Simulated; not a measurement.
# Mg3Zn (Fm-3m): test of the smearing width, by script

The task is a test of the smearing width, for Mg3Zn (Fm-3m).

Computed with the Python package of the program. Level of theory: DFT LDA, plane waves, PAW.

## (1) Starting point

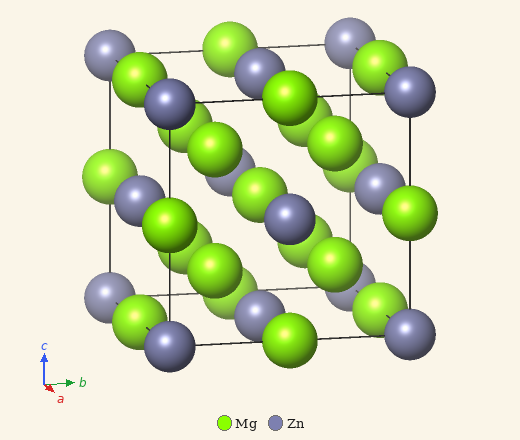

The starting structure, viewed slightly off an axis; magnesium green, zinc blue. The cell is the conventional one. Atoms on cell faces are repeated.

No structure file is read: the coordinates are typed or built in the script.

## (2) Script

The input, mg3zn.py:

```python
# -*- coding: utf-8 -*-
import logging
import sys

import dft
import matplotlib.pyplot as plt

logging.basicConfig(stream=sys.stdout, format="%(levelname)s %(message)s")
log = logging.getLogger("dft_job")
log.setLevel(logging.INFO)


def main():
    crystal = (
        dft.Lattice.of((0.0, 3.43371, 3.43371), (3.43371, 0.0, 3.43371), (3.43371, 3.43371, 0.0))
        .atom("Mg", (0.5, 0.5, 0.5))
        .atom("Mg", (0.25, 0.25, 0.25))
        .atom("Mg", (0.75, 0.75, 0.75))
        .atom("Zn", (0.0, 0.0, 0.0))
    )

    job = (
        crystal.calculation()
        .basis(20 * dft.Ry)
        .kpoints(5)
        .accuracy("low")
        .functional(dft.Functional.LDA)
    )

    rows = []
    for value in [0.25, 0.15, 0.1, 0.05, 0.025]:
        summary = job.occupations("fermi_dirac", width=value).run(threads=1).report
        rows.append((value, summary["free_energy_ev"] / len(summary["lattice"]["sites"]), summary["n_iterations"], summary["n_kpoints"]))

    log.info("  width (eV)   F/atom (eV)    iterations      k-points")
    for row in rows:
        log.info(f"{str(row[0]):>12s}  {row[1]:12.5f}  {row[2]:12d}  {row[3]:12d}")

    for row in rows[:-1]:
        shift = 1000 * (row[1] - rows[-1][1])
        log.info(f"{row[0]}: {shift:+.2f} meV/atom" + ("  (within 2 meV)" if abs(shift) < 2 else ""))
    plt.figure(figsize=(4.5, 3))
    plt.plot([str(row[0]) for row in rows], [1000 * (row[1] - rows[-1][1]) for row in rows], "o-")
    plt.xlabel("width (eV)")
    plt.ylabel("F - F(last) (meV/atom)")
    plt.tight_layout()
    plt.savefig("smear.png", dpi=100)


if __name__ == "__main__":
    main()
```

## (3) The calls as engine input

The engine receives this input (first run):

```yaml
crystal:
  lattice:
    - [0.0, 3.43371, 3.43371]
    - [3.43371, 0.0, 3.43371]
    - [3.43371, 3.43371, 0.0]
  atoms:
    - { symbol: Mg, position: [0.5, 0.5, 0.5] }
    - { symbol: Mg, position: [0.25, 0.25, 0.25] }
    - { symbol: Mg, position: [0.75, 0.75, 0.75] }
    - { symbol: Zn, position: [0.0, 0.0, 0.0] }
accuracy: low
basis:
  ecutwfc: 272.11386245988
kpoints:
  mp_grid:
    grid: [5, 5, 5]
hamiltonian:
  xc: lda
scf:
  occupations:
    method: fermi_dirac
    width: 0.25
```

## (4) Launch

The run is started by

```bash
$ python mg3zn.py
```

Standard output:

```text
DeckWarning: basis.ecutwfc = 272.11386245988 eV is below the records' recommended 420 eV, and the density's cutoff is lower with it unless basis.ecutrho_ratio is high enough to keep the records' density cutoff: compare with a run at a higher cutoff
INFO   width (eV)   F/atom (eV)    iterations      k-points
INFO         0.25   -2237.60215             7            10
INFO         0.15   -2237.57717             7            10
INFO          0.1   -2237.56969             7            10
INFO         0.05   -2237.56574             7            10
INFO        0.025   -2237.56512             7            10
INFO 0.25: -37.02 meV/atom
INFO 0.15: -12.04 meV/atom
INFO 0.1: -4.56 meV/atom
INFO 0.05: -0.62 meV/atom  (within 2 meV)
```

(Warnings from the package without file and line.)

Wall time 4.7 s (1 thread of Arm Neoverse V1, shared host); peak memory 0.37 GiB.

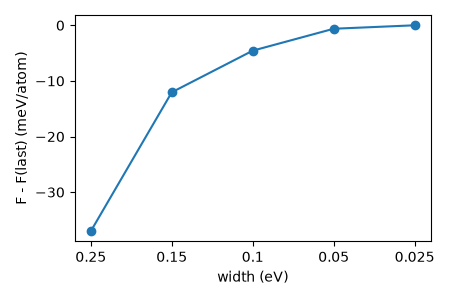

The script's own figure, smear.png.

## (5) Inputs of later runs

The engine's inputs for some of the other runs:

Run 2, against run 1:

```diff
@@ -22 +22 @@
-    width: 0.25
+    width: 0.15
```

Run 3, against run 1:

```diff
@@ -22 +22 @@
-    width: 0.25
+    width: 0.1
```

Run 5, against run 1:

```diff
@@ -22 +22 @@
-    width: 0.25
+    width: 0.025
```

## (6) The runs side by side

From the records of these 5 runs:

| run | width (eV) | energy from run 5 (meV/atom) | the same at zero width (meV/atom) | SCF cycles | CPU time (s) |
| --- | --- | --- | --- | --- | --- |
| 1 | 0.25 | -37.02 | 2.12 | 7 | 0.64 |
| 2 | 0.15 | -12.04 | 1.50 | 7 | 0.54 |
| 3 | 0.1 | -4.56 | 1.00 | 7 | 0.58 |
| 4 | 0.05 | -0.62 | 0.16 | 7 | 0.6 |
| 5 | 0.025 | 0.00 | 0.00 | 7 | 0.6 |

Energies are free energies F = E - TS of the smeared occupations. 

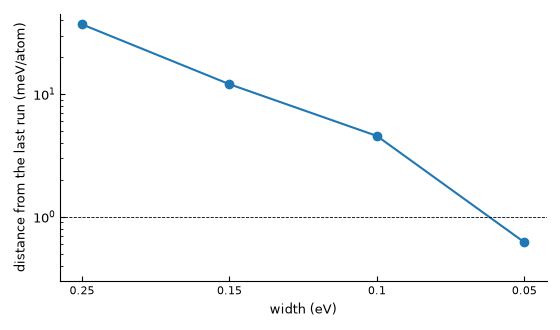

How far each run lies from the last one; the dashed line marks 1 meV/atom.

## (7) Outcome

| quantity | value |
| --- | --- |
| runs compared | 5 |
| last run but one, from the last | -0.62 meV/atom |
| within 5 meV/atom of the last run from | 0.1 |

**Reading.** Runs 1, 2, 3, 4, 5: each has a cutoff under the recommended one, so what rests on them isn't a property of the system. Going from 0.025 to 0.25 eV changes F by -37.0 meV an atom. With this scheme F falls roughly as the square of the width; the report's estimate for zero width (energy_sigma0_ev) moves by only +2.1 meV. What to keep in mind:
- The cutoff lies under the one recommended for these potentials.
- The mesh is modest for a metal, so energies can be off by several to tens of meV an atom and pressures by half a GPa or more; differences at equal mesh fare better.
- The smearing is wide enough that free energy and stress hold a thermal part of the electrons.
- The narrowest width needs the finest mesh, so the last row is no converged reference.
- This cell is a computed structure, which may not be the phase found in nature.
